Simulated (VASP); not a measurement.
# Ge: single-point calculation (part 1 of 2)

The run: single-point calculation of Ge (Fd-3m, 8 atoms in the cell). Method and program: Kohn-Sham DFT of a periodic cell, PBEsol, VASP PAW PBE potentials, recommended, no spin polarisation (VASP 6.6.1).

The structure derives from an entry of the Crystallography Open Database. It belongs to a series of runs on one base structure; here: grid = ENCUT=400 dk=0.45 cell=2x2x1 ISMEAR=0 SIGMA=0.05 LREAL=Auto EDIFF=1e-06.

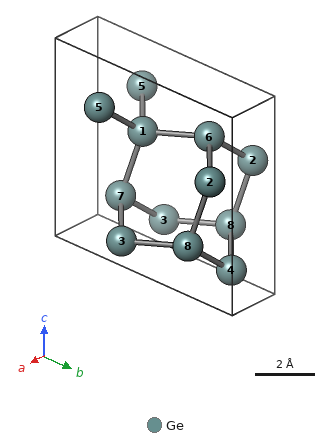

Figure 1. The structure (ball-and-stick view of the reduced cell, seen slightly off an axis; atoms are numbered from 1 in the order of the input). An atom can appear more than once, as a periodic image. Near neighbours in the periodic cell (some may lie outside the picture): Ge has 4 Ge at 2.45 Å.

INCAR:
```
SYSTEM = Ge
  ALGO = Fast
  EDIFF = 1E-6
  ENCUT = 400
  GGA = PS
  ISIF = 2
  ISMEAR = 0
  LASPH = .True.
  LCHARG = .False.
  LREAL = Auto
  LWAVE = .False.
  NBANDS = 64
  NELM = 120
  PREC = Accurate
  SIGMA = 0.05
```

KPOINTS:
```
k-points
0
Gamma
  5 5 5
  0 0 0
```

POSCAR:
```
Ge
1.0
    0.0000000000      5.6578200000      5.6578200000
    5.6578200000      0.0000000000      5.6578200000
    2.8289100000      2.8289100000      0.0000000000
Ge
8
Direct
    0.3750000000      0.3750000000      0.7500000000
    0.3750000000      0.8750000000      0.7500000000
    0.8750000000      0.3750000000      0.7500000000
    0.8750000000      0.8750000000      0.7500000000
    0.2500000000      0.2500000000      0.5000000000
    0.2500000000      0.7500000000      0.5000000000
    0.7500000000      0.2500000000      0.5000000000
    0.7500000000      0.7500000000      0.5000000000
```

Run on 1 thread of Intel Xeon (Sapphire Rapids), 256 GiB of memory available, shared host.

Launched with:
```bash
cat potpaw_PBE.64/Ge_d/POTCAR > POTCAR
mpirun -np 1 vasp_std > vasp.out
```

OSZICAR:
```
N       E                     dE             d eps       ncg     rms          rms(c)
DAV:   1     0.128120450609E+04    0.12812E+04   -0.45862E+04  4096   0.426E+03
DAV:   2     0.214756794365E+03   -0.10664E+04   -0.10388E+04  3456   0.106E+03
DAV:   3    -0.192059762638E+02   -0.23396E+03   -0.22584E+03  3664   0.257E+02
DAV:   4    -0.393857901651E+02   -0.20180E+02   -0.19823E+02  3968   0.842E+01
DAV:   5    -0.400064651459E+02   -0.62067E+00   -0.61880E+00  3856   0.170E+01    0.662E+00
RMM:   6    -0.396012867105E+02    0.40518E+00   -0.29945E-01  4105   0.366E+00    0.383E+00
RMM:   7    -0.394050268641E+02    0.19626E+00   -0.37481E-01  4181   0.352E+00    0.292E-01
RMM:   8    -0.394131646078E+02   -0.81377E-02   -0.65041E-02  4256   0.156E+00    0.212E-01
RMM:   9    -0.394154918714E+02   -0.23273E-02   -0.18776E-02  5109   0.681E-01    0.235E-01
RMM:  10    -0.394157801171E+02   -0.28825E-03   -0.16790E-03  4549   0.225E-01    0.132E-01
RMM:  11    -0.394158573507E+02   -0.77234E-04   -0.74021E-04  4204   0.205E-01    0.498E-02
RMM:  12    -0.394158674428E+02   -0.10092E-04   -0.18419E-04  5278   0.652E-02    0.322E-02
RMM:  13    -0.394158580313E+02    0.94114E-05   -0.46806E-05  4187   0.424E-02    0.566E-03
RMM:  14    -0.394158594343E+02   -0.14030E-05   -0.10496E-05  3399   0.160E-02    0.700E-03
RMM:  15    -0.394158594328E+02    0.14406E-08   -0.23007E-06  2562   0.927E-03
   1 F= -.39415859E+02 E0= -.39415495E+02  d E =-.728115E-03
```

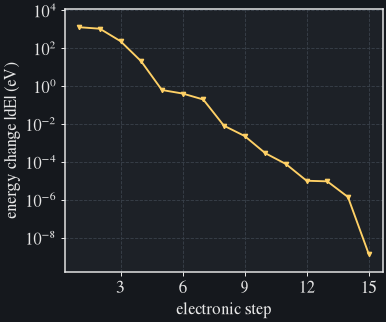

Figure 2. Convergence of the self-consistent field: energy change |dE| against the electronic step. It takes 15 electronic steps.

Parts of OUTCAR:
```
SYSTEM = Ge
   EDIFF = 1E-6
   ENCUT = 400
   GGA = PS
   ISIF = 2
   ISMEAR = 0
   LASPH = .True.
   LREAL = Auto
   NELM = 120
   PREC = Accurate

 Found     27 irreducible k-points:

 Following reciprocal coordinates:
            Coordinates               Weight
  0.000000  0.000000  0.000000      1.000000
  0.200000  0.000000  0.000000      4.000000
  0.400000  0.000000  0.000000      4.000000
  0.200000  0.200000  0.000000      2.000000
  0.400000  0.200000  0.000000      4.000000
 -0.400000  0.200000  0.000000      4.000000
   k-points           NKPTS =     27   k-points in BZ     NKDIM =     27   number of bands    NBANDS=     64
   number of dos      NEDOS =    301   number of ions     NIONS =      8
   total plane-waves  NPLWV =  81648
   dimension x,y,z NGX =    54 NGY =   54 NGZ =   28
   dimension x,y,z NGXF=   108 NGYF=  108 NGZF=   56
   ions per type =               8
   NGX,Y,Z   is equivalent  to a cutoff of  11.22, 11.22, 11.64 a.u.
   NGXF,Y,Z  is equivalent  to a cutoff of  22.44, 22.44, 23.27 a.u.
 SYSTEM =  Ge
   PREC   = accura    normal or accurate (medium, high low for compatibility)
   ISTART =      0    job   : 0-new  1-cont  2-samecut
   ICHARG =      2    charge: 1-file 2-atom 10-const
   ISPIN  =      1    spin polarized calculation?
   LNONCOLLINEAR =      F non collinear calculations
   LSORBIT =      F    spin-orbit coupling
   LASPH  =      T    aspherical Exc in radial PAW
   ENCUT  =  400.0 eV  29.40 Ry    5.42 a.u.  13.05 13.05  6.52*2*pi/ulx,y,z
   NELM   =    120;   NELMIN=  2; NELMDL= -5     # of ELM steps
   EDIFF  = 0.1E-05   stopping-criterion for ELM
   LREAL  =      T    real-space projection
   EDIFFG = 0.1E-04   stopping-criterion for IOM
   NSW    =      0    number of steps for IOM
   IBRION =     -1    ionic relax: 0-MD 1-quasi-New 2-CG
   NFREE  =      0    steps in history (QN), initial steepest desc. (CG)
   ISIF   =      2    stress and relaxation
   ISYM   =      2    0-nonsym 1-usesym 2-fastsym
   POTIM  = 0.5000    time-step for ionic-motion
   TEBEG  =    0.0;   TEEND  =   0.0 temperature during run
   PSTRESS=    0.0 pullay stress
   NELECT =     112.0000    total number of electrons
   NUPDOWN=      -1.0000    fix difference up-down
   EMIN   =  10.00;   EMAX   =-10.00  energy-range for DOS
   EFERMI =   0.00;   METHOD = LEGACY
   ISMEAR =     0;   SIGMA  =   0.05  broadening in eV -4-tet -1-fermi 0-gaus
   EFERMI_NEDOS =   21; number of points for ismear=-14 and -15
   IALGO  =     68    algorithm
   IMIX   =      4    mixing-type and parameters
     AMIX     =   0.40;   BMIX     =  1.00
     AMIX_MAG =   1.60;   BMIX_MAG =  1.00
  volume/ion in A,a.u.               =      22.64       152.78
  Fermi-wavevector in a.u.,A,eV,Ry     =   1.394756  2.635708 26.468033  1.945346
  Thomas-Fermi vector in A             =   2.518275
   LORBIT       =      0    0 simple, 1 ext, 2 COOP (PROOUT), +10 PAW based schemes
   GGA     = PS    functional components
   LHFCALC =     F    Hartree Fock is set to
   AEXX    =    0.0000 exact exchange contribution
   IVDW    =     0    specifies the selected vdW correction
   LEPSILON=     F    determine dielectric tensor
   LRPA    =     F    only Hartree local field effects (RPA)
 non-spin polarized calculation
 RMM-DIIS sequential band-by-band and
 Gauss-broadening in eV      SIGMA  =   0.05
  energy-cutoff  :      400.00
  volume of cell :      181.11
 maximum number of plane-waves:      3339
 NGX is ok and might be reduce to    54
   NGX = 27   NGY = 27   NGZ = 13

 number of electron     111.9999955 magnetization

 Free energy of the ion-electron system (eV)
  ---------------------------------------------------
  ext. energy  EPLUGINS =         0.00000000
  ---------------------------------------------------
  free energy    TOTEN  =       -39.41585943 eV

  energy without entropy =      -39.41513132  energy(sigma->0) =      -39.41549538

 E-fermi :   4.8865     XC(G=0): -10.1262     alpha+bet :-10.4155

 val. band max:        4.8660195882   @ k =   0.0000   0.0000   0.0000
 cond. band min:       4.9848652985   @ k =   0.0000   0.0000   0.0000
 fundamental gap:      0.1188457103
 Fermi energy:         4.8864671258

 k-point     1 :       0.0000    0.0000    0.0000
  band No.  band energies     occupation
      1     -19.9270      2.00000
      2     -19.9232      2.00000
      3     -19.9159      2.00000
      4     -19.9159      2.00000
      5     -19.9141      2.00000
      6     -19.9141      2.00000
      7     -19.8934      2.00000
      8     -19.8896      2.00000
      9     -19.8893      2.00000
     10     -19.8744      2.00000
     11     -19.8744      2.00000
     12     -19.8564      2.00000
     13     -19.8532      2.00000
     14     -19.8408      2.00000
     15     -19.8369      2.00000
     16     -19.8129      2.00000
     17     -19.8129      2.00000
     18     -19.8106      2.00000
     19     -19.8106      2.00000
     20     -19.7368      2.00000
     21     -19.7368      2.00000
     22     -19.6835      2.00000
     23     -19.6793      2.00000
     24     -19.6781      2.00000
     25     -19.6781      2.00000
     26     -19.6754      2.00000
     27     -19.6754      2.00000
     28     -19.6644      2.00000
     29     -19.6644      2.00000
     30     -19.6455      2.00000
     31     -19.6417      2.00000
     32     -19.6414      2.00000
     33     -19.6304      2.00000
     34     -19.6272      2.00000
     35     -19.6021      2.00000
     36     -19.6021      2.00000
     37     -19.6001      2.00000
     38     -19.6001      2.00000
     39     -19.5898      2.00000
     40     -19.5860      2.00000
     41      -7.9329      2.00000
     42      -5.8345      2.00000
     43      -5.8345      2.00000
     44      -4.0384      2.00000
     45      -4.0369      2.00000
     46      -2.7629      2.00000
     47      -2.7629      2.00000
     48       1.7750      2.00000
     49       1.7773      2.00000
     50       3.4542      2.00000
     51       3.4542      2.00000
     52       3.4570      2.00000
     53       3.4570      2.00000
     54       4.8580      1.57899
     55       4.8633      1.48741
     56       4.8634      1.48585
     57       4.8660      1.43697
     58       4.9849      0.00538
     59       4.9849      0.00538
     60       5.5284      0.00000
     61       5.5292      0.00000
     62       7.3938      0.00000
     63       7.3942      0.00000
     64       7.3973      0.00000

 k-point     2 :       0.2000    0.0000    0.0000
  band No.  band energies     occupation
      1     -19.9319      2.00000
      2     -19.9253      2.00000
      3     -19.9228      2.00000
      4     -19.9154      2.00000
      5     -19.9150      2.00000
      6     -19.9132      2.00000
      7     -19.8973      2.00000
      8     -19.8954      2.00000
      9     -19.8899      2.00000
     10     -19.8760      2.00000
     11     -19.8637      2.00000
     12     -19.8494      2.00000
     13     -19.8478      2.00000
     14     -19.8449      2.00000
     15     -19.8147      2.00000
     16     -19.8126      2.00000
     17     -19.8124      2.00000
     18     -19.8060      2.00000
     19     -19.8054      2.00000
     20     -19.7552      2.00000
     21     -19.7198      2.00000
     22     -19.7080      2.00000
     23     -19.6921      2.00000
     24     -19.6792      2.00000
     25     -19.6769      2.00000
     26     -19.6743      2.00000
     27     -19.6685      2.00000
     28     -19.6675      2.00000
     29     -19.6622      2.00000
     30     -19.6521      2.00000
     31     -19.6501      2.00000
     32     -19.6456      2.00000
     33     -19.6222      2.00000
     34     -19.6198      2.00000
     35     -19.6032      2.00000
     36     -19.6012      2.00000
     37     -19.5983      2.00000
     38     -19.5936      2.00000
     39     -19.5871      2.00000
     40     -19.5860      2.00000
     41      -7.8105      2.00000
     42      -6.2130      2.00000
     43      -5.7736      2.00000
     44      -4.7106      2.00000
     45      -3.2858      2.00000
     46      -2.6718      2.00000
     47      -2.1346      2.00000
     48       1.4086      2.00000
     49       1.8921      2.00000
     50       2.4969      2.00000
     51       2.9855      2.00000
     52       3.2179      2.00000
     53       3.5408      2.00000
     54       3.5436      2.00000
     55       4.6313      2.00000
     56       4.6340      2.00000
     57       5.0685      0.00000
     58       5.6096      0.00000
     59       5.8538      0.00000
     60       5.9588      0.00000
     61       6.3610      0.00000
     62       7.7039      0.00000
     63       7.7071      0.00000
     64       7.9741      0.00000

 k-point     3 :       0.4000    0.0000    0.0000
  band No.  band energies     occupation
      1     -19.9380      2.00000
      2     -19.9361      2.00000
      3     -19.9213      2.00000
      4     -19.9185      2.00000
      5     -19.9121      2.00000
      6     -19.9103      2.00000
      7     -19.9061      2.00000
      8     -19.9043      2.00000
      9     -19.8859      2.00000
     10     -19.8805      2.00000
     11     -19.8538      2.00000
     12     -19.8516      2.00000
     13     -19.8331      2.00000
     14     -19.8305      2.00000
     15     -19.8212      2.00000
     16     -19.8187      2.00000
     17     -19.7919      2.00000
     18     -19.7819      2.00000
     19     -19.7747      2.00000
     20     -19.7740      2.00000
     21     -19.7430      2.00000
     22     -19.7292      2.00000
     23     -19.7037      2.00000
     24     -19.6896      2.00000
     25     -19.6726      2.00000
     26     -19.6703      2.00000
     27     -19.6667      2.00000
     28     -19.6656      2.00000
     29     -19.6639      2.00000
     30     -19.6617      2.00000
     31     -19.6572      2.00000
     32     -19.6509      2.00000
     33     -19.6127      2.00000
     34     -19.6106      2.00000
     35     -19.6064      2.00000
     36     -19.6044      2.00000
     37     -19.5943      2.00000
     38     -19.5900      2.00000
     39     -19.5831      2.00000
     40     -19.5810      2.00000
     41      -7.4503      2.00000
     42      -6.8821      2.00000
     43      -5.5793      2.00000
     44      -5.2294      2.00000
     45      -2.6761      2.00000
```
